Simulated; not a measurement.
# C₂H₁₀BGeN: single points with varied inputs

Aim: run C₂H₁₀BGeN under a spread of inputs, and see what each costs and gives.

Program: an electronic-structure code, Gaussian basis. Level of theory: the settings change from run to run. These are calculated values, not measurements.

## Step 1: The relaxed structure

The structure was relaxed beforehand with PBE0-D4 in a triple-zeta def2 set.

SMILES `B[N]([GeH3])CC`, 15 atoms, charge 0, spin multiplicity 1.

Atoms are counted from 1 here; the program's logs count them from 0.

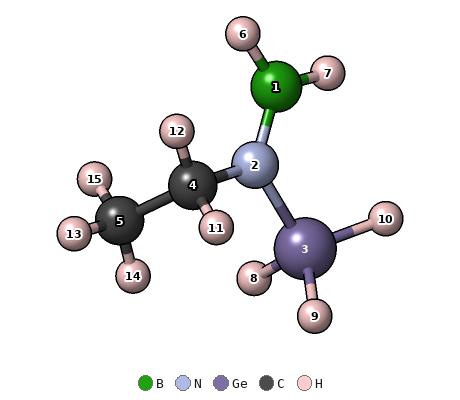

The geometry (boron green, nitrogen light blue, germanium purple, carbon dark grey, hydrogen pink); atoms are numbered from 1 in the order of the file.

As a file:

```xyz
15

B    -0.2352    1.6175    1.1212
N     0.0408    0.3714    0.5710
Ge    1.7944   -0.2518    0.4610
C    -1.0052   -0.4963    0.0420
C    -0.9444   -0.6540   -1.4659
H    -1.3735    1.9965    1.1753
H     0.6646    2.2942    1.5347
H     2.3626   -0.0259   -0.9508
H     1.7491   -1.7633    0.7512
H     2.6237    0.5009    1.5029
H    -0.9361   -1.4830    0.5164
H    -1.9683   -0.0690    0.3322
H    -1.7586   -1.2929   -1.8157
H    -0.0050   -1.1121   -1.7881
H    -1.0308    0.3172   -1.9581
```

## Step 2: r2SCANh/def2-TZVPP

This run has multiplicity 3.

Input file in.yaml:

```yaml
crystal:
  periodic: [false, false, false]
  atoms:
    - {symbol: B, position_ang: [-0.235187, 1.617467, 1.121190]}
    - {symbol: N, position_ang: [0.040808, 0.371412, 0.571000]}
    - {symbol: Ge, position_ang: [1.794375, -0.251782, 0.460969]}
    - {symbol: C, position_ang: [-1.005165, -0.496319, 0.042006]}
    - {symbol: C, position_ang: [-0.944371, -0.654001, -1.465936]}
    - {symbol: H, position_ang: [-1.373512, 1.996500, 1.175348]}
    - {symbol: H, position_ang: [0.664551, 2.294185, 1.534720]}
    - {symbol: H, position_ang: [2.362631, -0.025858, -0.950793]}
    - {symbol: H, position_ang: [1.749135, -1.763278, 0.751223]}
    - {symbol: H, position_ang: [2.623708, 0.500881, 1.502909]}
    - {symbol: H, position_ang: [-0.936106, -1.482971, 0.516364]}
    - {symbol: H, position_ang: [-1.968280, -0.069026, 0.332242]}
    - {symbol: H, position_ang: [-1.758550, -1.292894, -1.815706]}
    - {symbol: H, position_ang: [-0.005013, -1.112116, -1.788092]}
    - {symbol: H, position_ang: [-1.030825, 0.317198, -1.958144]}
basis:
  gaussian: {orbitals: def2-TZVPP}
magnetization: {spin_polarized: true, initial_magnetization: 2}
hamiltonian: {xc: {name: r2SCANh}}
output: {forces: true}
```

Launch:

```sh
> dft run in.yaml --threads 2 --pin off --events-out ev --progress --plain --max-ram 32768MiB --backend cuda --devices 0, --max-vram 18GiB
```

Log:

```text
Functional definition: r2SCANh
  name "r2SCANh"
  cite "Bursch, Neugebauer, Ehlert & Grimme, J. Chem. Phys. 156, 134105 (2022) doi:10.1063/5.0086040"
  cite "Furness, Kaplan, Ning, Perdew & Sun, J. Phys. Chem. Lett. 11, 8208 (2020) doi:10.1021/acs.jpclett.0c02405"
  cite "Furness, Kaplan, Ning, Perdew & Sun, J. Phys. Chem. Lett. 11, 9248 (2020) doi:10.1021/acs.jpclett.0c03077"
  parent r2scan
  parameter a = 0.1
  parameter k0 = 0.174
  parameter k1 = 0.065
  parameter a1 = 4.9479
  exchange = (1 - a)*r2scan_x(k0 = k0, k1 = k1, a1 = a1) + a*exact_x
  correlation = r2scan_c
1651 factors; their error is unknown
mean field evaluation 1: about -60895.3561 eV, gradient 5.9e1 eV
mean field evaluation 2: about -60702.8870 eV, gradient 1.7e2 eV
mean field evaluation 4: about -60904.6569 eV, gradient 3.1e1 eV
mean field evaluation 8: about -60915.3043 eV, gradient 9.3e-1 eV
mean field evaluation 16: about -60915.3948 eV, gradient 5.4e-3 eV
mean field evaluation 32: about -60915.3948 eV, gradient 8.4e-6 eV
mean field -60915.39479233 eV, -2238.5994686806 hartree, gradient 8.4e-6 eV, S^2 2.013945; 4 other end points of the search recorded, 0 dependent functions left out
the calculation of the forces begins
reference -60915.39480946 eV, -2238.5994693102 hartree; 34, 32 occupied and 278, 280 virtual orbitals, 1651 factors
Total energy: -60915.39480946 eV, -2238.5994693102 hartree
Atom 0 at    -0.235187     1.617467     1.121190 Å, force    -1.579592     6.730775     2.875303 eV/Å
Atom 1 at     0.040808     0.371412     0.571000 Å, force     0.596811    -6.912797    -3.218838 eV/Å
Atom 2 at     1.794375    -0.251782     0.460969 Å, force     0.975431    -0.234757     0.164930 eV/Å
Atom 3 at    -1.005165    -0.496319     0.042006 Å, force    -0.263626     0.437298     0.736520 eV/Å
Atom 4 at    -0.944371    -0.654001    -1.465936 Å, force     0.376401     0.068685    -0.601593 eV/Å
Atom 5 at    -1.373512     1.996500     1.175348 Å, force     0.073313    -0.186383    -0.118436 eV/Å
Atom 6 at     0.664551     2.294185     1.534720 Å, force     0.049425    -0.204794    -0.114888 eV/Å
Atom 7 at     2.362631    -0.025858    -0.950793 Å, force    -0.237639     0.103112     0.095173 eV/Å
Atom 8 at     1.749135    -1.763278     0.751223 Å, force    -0.121255     0.139614    -0.086088 eV/Å
Atom 9 at     2.623708     0.500881     1.502909 Å, force    -0.203288    -0.065835    -0.084353 eV/Å
Atom 10 at    -0.936106    -1.482971     0.516364 Å, force     0.236809     0.013838     0.004718 eV/Å
Atom 11 at    -1.968280    -0.069026     0.332242 Å, force     0.182980     0.083772     0.018589 eV/Å
Atom 12 at    -1.758550    -1.292894    -1.815706 Å, force     0.036261     0.096234     0.185956 eV/Å
Atom 13 at    -0.005013    -1.112116    -1.788092 Å, force    -0.106538     0.018049     0.044805 eV/Å
Atom 14 at    -1.030825     0.317198    -1.958144 Å, force    -0.015494    -0.086812     0.098202 eV/Å
Dipole moment:     0.256911    -1.192019    -0.627234 e Å
```

It took 15 s on 1 × H100 (card shared with other runs) with 2 threads of AMD EPYC 7R13, shared host; peak host memory 0.99 GiB.

Largest force 7.649 eV/Å, dipole 6.59 D, ⟨S²⟩ 2.014.

## Step 3: LC-wPBE/def2-TZVPD

This run has charge -1, multiplicity 2, atoms shaken by 0.03 Å, a point charge of 2.00 e beside it, relativity set to scalar.

Input file in.yaml:

```yaml
crystal:
  periodic: [false, false, false]
  atoms:
    - {symbol: B, position_ang: [-0.236046, 1.608219, 1.137770]}
    - {symbol: N, position_ang: [0.046321, 0.383368, 0.587790]}
    - {symbol: Ge, position_ang: [1.848843, -0.318957, 0.431354]}
    - {symbol: C, position_ang: [-0.951014, -0.559490, -0.020582]}
    - {symbol: C, position_ang: [-0.900299, -0.683543, -1.455414]}
    - {symbol: H, position_ang: [-1.391974, 1.991086, 1.189094]}
    - {symbol: H, position_ang: [0.662851, 2.293702, 1.543823]}
    - {symbol: H, position_ang: [2.382249, -0.006728, -0.979704]}
    - {symbol: H, position_ang: [1.705181, -1.808873, 0.724708]}
    - {symbol: H, position_ang: [2.608496, 0.512544, 1.519725]}
    - {symbol: H, position_ang: [-0.919307, -1.500629, 0.496270]}
    - {symbol: H, position_ang: [-1.920917, -0.043774, 0.392981]}
    - {symbol: H, position_ang: [-1.770943, -1.301462, -1.777880]}
    - {symbol: H, position_ang: [-0.022996, -1.147081, -1.781118]}
    - {symbol: H, position_ang: [-0.992736, 0.331740, -1.965959]}
basis:
  gaussian: {orbitals: def2-TZVPD, point_charges: [{charge: 2.00, position_ang: [5.881, -0.464, 0.618]}]}
total_charge: -1
magnetization: {spin_polarized: true, initial_magnetization: 1}
hamiltonian: {xc: {name: LC-wPBE}, pseudopotentials: {relativity: scalar}}
output: {forces: true}
```

Same command.

Log:

```text
Functional definition: LC-wPBE
  name "LC-wPBE"
  cite "Vydrov & Scuseria, J. Chem. Phys. 125, 234109 (2006) doi:10.1063/1.2409292"
  cite "Heyd & Scuseria, J. Chem. Phys. 120, 7274 (2004) doi:10.1063/1.1668634"
  cite "Ernzerhof & Perdew, J. Chem. Phys. 109, 3313 (1998) doi:10.1063/1.476928"
  cite "Perdew, Burke & Ernzerhof, Phys. Rev. Lett. 77, 3865 (1996) doi:10.1103/PhysRevLett.77.3865"
  parent pbe
  parameter omega = 0.4/bohr
  exchange = pbe_x_sr(omega) + exact_x_lr(omega)
  correlation = pbe_c
1575 factors; their error is unknown
804 factors; integrals over basis functions are off by at most 1.0e-5 eV
mean field evaluation 1: about -61389.9106 eV, gradient 3.1e1 eV
mean field evaluation 2: about -61391.6534 eV, gradient 3.7e1 eV
mean field evaluation 4: about -61396.8345 eV, gradient 3.7e0 eV
mean field evaluation 8: about -61397.0057 eV, gradient 3.2e-1 eV
mean field evaluation 16: about -61396.9472 eV, gradient 4.0e-3 eV
a density is far from that of the atoms, so the factors are made again for it
2207 factors; integrals over basis functions are off by at most 9.8e-4 eV
843 factors; integrals over basis functions are off by at most 9.4e-6 eV
mean field -61396.94646661 eV, -2256.2961663029 hartree, gradient 2.1e-5 eV, S^2 0.750287; 0 other end points of the search recorded, 0 dependent functions left out
the calculation of the forces begins
reference -61396.94646663 eV, -2256.2961663035 hartree; 34, 33 occupied and 258, 259 virtual orbitals, 2207 factors
Total energy: -61396.94646663 eV, -2256.2961663035 hartree
Relativity: scalar
Atom 0 at    -0.236046     1.608219     1.137770 Å, force    -0.115894     0.559558    -0.796198 eV/Å
Atom 1 at     0.046321     0.383368     0.587790 Å, force     2.219340    -2.589810    -0.889020 eV/Å
Atom 2 at     1.848843    -0.318957     0.431354 Å, force     2.554995     1.270598     1.504304 eV/Å
Atom 3 at    -0.951014    -0.559490    -0.020582 Å, force    -1.721087     3.630685     4.140850 eV/Å
Atom 4 at    -0.900299    -0.683543    -1.455414 Å, force    -2.388327     1.173973    -2.051440 eV/Å
Atom 5 at    -1.391974     1.991086     1.189094 Å, force     0.394141    -0.160174     0.081976 eV/Å
Atom 6 at     0.662851     2.293702     1.543823 Å, force    -0.139003    -0.231955     0.177195 eV/Å
Atom 7 at     2.382249    -0.006728    -0.979704 Å, force     1.118256     0.047248     0.600679 eV/Å
Atom 8 at     1.705181    -1.808873     0.724708 Å, force     0.073755     0.117401    -0.198784 eV/Å
Atom 9 at     2.608496     0.512544     1.519725 Å, force     0.521996    -0.829821    -0.851764 eV/Å
Atom 10 at    -0.919307    -1.500629     0.496270 Å, force     0.345413    -0.668693     0.152227 eV/Å
Atom 11 at    -1.920917    -0.043774     0.392981 Å, force     1.304922    -1.345995    -1.268282 eV/Å
Atom 12 at    -1.770943    -1.301462    -1.777880 Å, force     0.685239     0.401250     0.006764 eV/Å
Atom 13 at    -0.022996    -1.147081    -1.781118 Å, force     1.719284    -0.596420    -0.629548 eV/Å
Atom 14 at    -0.992736     0.331740    -1.965959 Å, force     0.334201    -1.335563     0.707552 eV/Å
Dipole moment:    -4.488816    -0.126177    -0.529474 e Å
```

Wall time 15 s (1 × H100 (card shared with other runs) with 2 threads of AMD EPYC 7R13, shared host); peak host memory 0.97 GiB.

Largest force 5.770 eV/Å, ⟨S²⟩ 0.750.

## Step 4: revPBE0/pcseg-2

This run has charge +1, multiplicity 2, high accuracy.

Input file in.yaml:

```yaml
crystal:
  periodic: [false, false, false]
  atoms:
    - {symbol: B, position_ang: [-0.235187, 1.617467, 1.121190]}
    - {symbol: N, position_ang: [0.040808, 0.371412, 0.571000]}
    - {symbol: Ge, position_ang: [1.794375, -0.251782, 0.460969]}
    - {symbol: C, position_ang: [-1.005165, -0.496319, 0.042006]}
    - {symbol: C, position_ang: [-0.944371, -0.654001, -1.465936]}
    - {symbol: H, position_ang: [-1.373512, 1.996500, 1.175348]}
    - {symbol: H, position_ang: [0.664551, 2.294185, 1.534720]}
    - {symbol: H, position_ang: [2.362631, -0.025858, -0.950793]}
    - {symbol: H, position_ang: [1.749135, -1.763278, 0.751223]}
    - {symbol: H, position_ang: [2.623708, 0.500881, 1.502909]}
    - {symbol: H, position_ang: [-0.936106, -1.482971, 0.516364]}
    - {symbol: H, position_ang: [-1.968280, -0.069026, 0.332242]}
    - {symbol: H, position_ang: [-1.758550, -1.292894, -1.815706]}
    - {symbol: H, position_ang: [-0.005013, -1.112116, -1.788092]}
    - {symbol: H, position_ang: [-1.030825, 0.317198, -1.958144]}
basis:
  gaussian: {orbitals: pcseg-2}
total_charge: 1
magnetization: {spin_polarized: true, initial_magnetization: 1}
hamiltonian: {xc: {name: revPBE0}}
accuracy: high
output: {forces: true}
```

The command is unchanged.

Log:

```text
Functional definition: revPBE0
  name "revPBE0"
  cite "Zhang & Yang, Phys. Rev. Lett. 80, 890 (1998) doi:10.1103/PhysRevLett.80.890"
  cite "Adamo & Barone, J. Chem. Phys. 110, 6158 (1999) doi:10.1063/1.478522"
  cite "Perdew, Burke & Ernzerhof, Phys. Rev. Lett. 77, 3865 (1996) doi:10.1103/PhysRevLett.77.3865"
  parameter a = 0.25
  parameter kappa = 1.245
  parameter beta = 0.06672455060314922
  exchange = (1 - a)*pbe_x(kappa = kappa, mu = beta*pi^2/3) + a*exact_x
  correlation = pbe_c(beta = beta)
5568 factors; integrals over basis functions are off by at most 2.4e-8 eV
mean field evaluation 1: about -60887.0041 eV, gradient 6.7e1 eV
mean field evaluation 2: about -60774.5759 eV, gradient 1.5e2 eV
mean field evaluation 4: about -60907.6993 eV, gradient 1.9e1 eV
mean field evaluation 8: about -60909.5523 eV, gradient 3.6e-1 eV
mean field evaluation 16: about -60909.6245 eV, gradient 6.4e-3 eV
mean field evaluation 32: about -60909.6246 eV, gradient 8.1e-7 eV
mean field -60909.62455292 eV, -2238.3874162935 hartree, gradient 7.3e-8 eV, S^2 0.756049; 2 other end points of the search recorded, 0 dependent functions left out
the calculation of the forces begins
reference -60909.62455862 eV, -2238.3874165028 hartree; 33, 32 occupied and 270, 271 virtual orbitals, 5568 factors
Total energy: -60909.62455862 eV, -2238.3874165028 hartree
Atom 0 at    -0.235187     1.617467     1.121190 Å, force    -1.063623     3.860286     1.692474 eV/Å
Atom 1 at     0.040808     0.371412     0.571000 Å, force    -0.405607    -3.612773    -1.932384 eV/Å
Atom 2 at     1.794375    -0.251782     0.460969 Å, force     2.000746    -0.871251     0.332052 eV/Å
Atom 3 at    -1.005165    -0.496319     0.042006 Å, force    -0.662057     0.657317     1.171768 eV/Å
Atom 4 at    -0.944371    -0.654001    -1.465936 Å, force     0.516643    -0.010790    -1.109770 eV/Å
Atom 5 at    -1.373512     1.996500     1.175348 Å, force     0.272632    -0.152406    -0.055171 eV/Å
Atom 6 at     0.664551     2.294185     1.534720 Å, force    -0.147766    -0.240666    -0.150902 eV/Å
Atom 7 at     2.362631    -0.025858    -0.950793 Å, force    -0.278375     0.178804    -0.086646 eV/Å
Atom 8 at     1.749135    -1.763278     0.751223 Å, force    -0.227484     0.141091    -0.098145 eV/Å
Atom 9 at     2.623708     0.500881     1.502909 Å, force    -0.227905     0.117351    -0.048889 eV/Å
Atom 10 at    -0.936106    -1.482971     0.516364 Å, force     0.306920    -0.081465    -0.040826 eV/Å
Atom 11 at    -1.968280    -0.069026     0.332242 Å, force     0.074182     0.025734    -0.041235 eV/Å
Atom 12 at    -1.758550    -1.292894    -1.815706 Å, force    -0.021563     0.046974     0.274843 eV/Å
Atom 13 at    -0.005013    -1.112116    -1.788092 Å, force    -0.073642    -0.015058     0.034197 eV/Å
Atom 14 at    -1.030825     0.317198    -1.958144 Å, force    -0.063100    -0.043147     0.058633 eV/Å
Dipole moment:    -0.435030    -0.045341    -0.092273 e Å
```

Wall time 17 s (1 × H100 (card shared with other runs) with 2 threads of AMD EPYC 7R13, shared host); peak host memory 1.4 GiB.

Largest force 4.347 eV/Å, ⟨S²⟩ 0.756.

## Step 5: rPW86-PBE/STO-3G

Set apart from the defaults: coordinates scaled by 0.96.

Input file in.yaml:

```yaml
crystal:
  periodic: [false, false, false]
  atoms:
    - {symbol: B, position_ang: [-0.225779, 1.552769, 1.076342]}
    - {symbol: N, position_ang: [0.039176, 0.356556, 0.548160]}
    - {symbol: Ge, position_ang: [1.722600, -0.241711, 0.442530]}
    - {symbol: C, position_ang: [-0.964958, -0.476466, 0.040325]}
    - {symbol: C, position_ang: [-0.906596, -0.627841, -1.407299]}
    - {symbol: H, position_ang: [-1.318572, 1.916640, 1.128334]}
    - {symbol: H, position_ang: [0.637969, 2.202418, 1.473331]}
    - {symbol: H, position_ang: [2.268125, -0.024824, -0.912761]}
    - {symbol: H, position_ang: [1.679169, -1.692747, 0.721174]}
    - {symbol: H, position_ang: [2.518760, 0.480845, 1.442793]}
    - {symbol: H, position_ang: [-0.898661, -1.423652, 0.495709]}
    - {symbol: H, position_ang: [-1.889549, -0.066265, 0.318953]}
    - {symbol: H, position_ang: [-1.688208, -1.241178, -1.743077]}
    - {symbol: H, position_ang: [-0.004812, -1.067631, -1.716569]}
    - {symbol: H, position_ang: [-0.989592, 0.304510, -1.879818]}
basis:
  gaussian: {orbitals: STO-3G}
hamiltonian: {xc: {name: rPW86-PBE}}
output: {forces: true}
```

Launch:

```sh
> dft run in.yaml --threads 2 --pin off --events-out ev --progress --plain --max-ram 32768MiB --backend cpu
```

Log:

```text
Functional definition: rPW86-PBE
  name "rPW86-PBE"
  cite "Murray, Lee & Langreth, J. Chem. Theory Comput. 5, 2754 (2009) doi:10.1021/ct900365q"
  cite "Perdew, Burke & Ernzerhof, Phys. Rev. Lett. 77, 3865 (1996) doi:10.1103/PhysRevLett.77.3865"
  parent pbe
  exchange = rpw86_x
  correlation = pbe_c
608 factors; integrals over basis functions are off by at most 7.8e-5 eV
mean field evaluation 1: about -60040.1552 eV, gradient 3.2e2 eV
mean field evaluation 2: about -59869.8534 eV, gradient 1.4e2 eV
mean field evaluation 4: about -59650.9351 eV, gradient 1.7e2 eV
mean field evaluation 8: about -60247.6665 eV, gradient 1.9e0 eV
mean field -60247.57525426 eV, -2214.0575533210 hartree, gradient 2.1e-5 eV, S^2 0.000000; 0 other end points of the search recorded, 0 dependent functions left out
the calculation of the forces begins
reference -60247.57533921 eV, -2214.0575564425 hartree; 33, 33 occupied and 15, 15 virtual orbitals, 608 factors
Total energy: -60247.57533921 eV, -2214.0575564425 hartree
Atom 0 at    -0.225779     1.552769     1.076342 Å, force    -0.756640     2.742811     1.182167 eV/Å
Atom 1 at     0.039176     0.356556     0.548160 Å, force     4.905513    -0.239528     0.545975 eV/Å
Atom 2 at     1.722600    -0.241711     0.442530 Å, force     1.230433    -0.474391    -0.026133 eV/Å
Atom 3 at    -0.964958    -0.476466     0.040325 Å, force    -1.584338    -1.160220     0.417472 eV/Å
Atom 4 at    -0.906596    -0.627841    -1.407299 Å, force    -0.060447    -0.288647    -1.521746 eV/Å
Atom 5 at    -1.318572     1.916640     1.128334 Å, force    -0.732840     0.329437     0.082173 eV/Å
Atom 6 at     0.637969     2.202418     1.473331 Å, force     0.531161     0.533825     0.300670 eV/Å
Atom 7 at     2.268125    -0.024824    -0.912761 Å, force    -0.453392    -0.167310     1.123035 eV/Å
Atom 8 at     1.679169    -1.692747     0.721174 Å, force     0.048845     1.194214    -0.229717 eV/Å
Atom 9 at     2.518760     0.480845     1.442793 Å, force    -0.671729    -0.641731    -0.859974 eV/Å
Atom 10 at    -0.898661    -1.423652     0.495709 Å, force     0.049837    -2.546945     1.152768 eV/Å
Atom 11 at    -1.889549    -0.066265     0.318953 Å, force    -2.521756     0.978118     0.658695 eV/Å
Atom 12 at    -1.688208    -1.241178    -1.743077 Å, force    -1.907044    -1.455184    -0.872830 eV/Å
Atom 13 at    -0.004812    -1.067631    -1.716569 Å, force     2.154706    -1.048755    -0.743188 eV/Å
Atom 14 at    -0.989592     0.304510    -1.879818 Å, force    -0.232308     2.244305    -1.209367 eV/Å
Dipole moment:     0.152401    -0.454972    -0.220029 e Å
```

Wall time 3 s (2 threads of AMD EPYC 7R13, shared host).

Largest force 4.942 eV/Å, dipole 2.54 D.

(Part 1 of 2 ends here.)
